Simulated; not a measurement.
# Atoms in Ba₂CaTeO₆

Ba₂CaTeO₆ in the cubic space group Fm3̄m, a = 8.303 Å. Cell and atoms were relaxed with PBEsol with D3(BJ) dispersion.

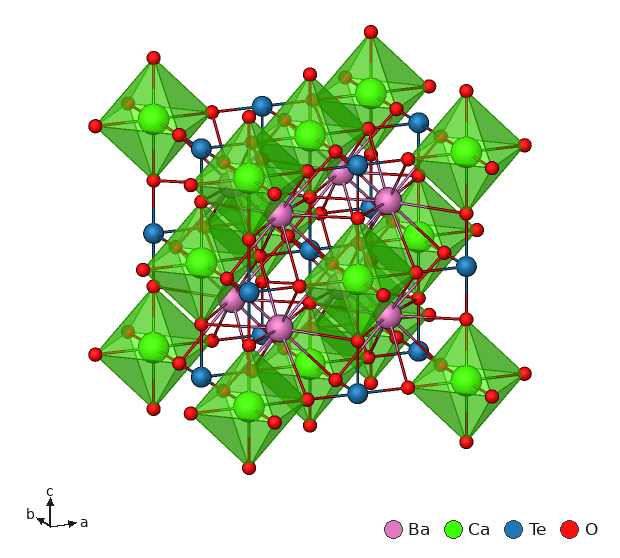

The Ca atoms sit inside the shaded polyhedra. The frame is the conventional cell. Atoms beyond the cell are drawn where they complete the neighbours of those inside.

Around each Ba lie twelve O, at the corners of a cuboctahedron, 2.94 Å away. Each Ca has six O neighbours, 2.22 Å away, at the corners of a regular octahedron. Around each Te lie six O, at the corners of a regular octahedron, 1.93 Å away. The BaO₁₂ cuboctahedra share faces and corners with one another. No two CaO₆ octahedra have an atom in common. Each O is bound to four Ba, one Ca and one Te. The bonds link all atoms into one three-dimensional net.

The conventional cell holds 4 formula units in 572.3 Å³, which makes a density of 6.25 g/cm³.

Cost of the run (cell relaxation, PBEsol+D3(BJ), Ba2CaTeO6, 10 atoms, k-mesh 4×4×4, cutoff 420 eV): 5.7 s of wall time on 8 threads of Arm Neoverse V2, shared host.
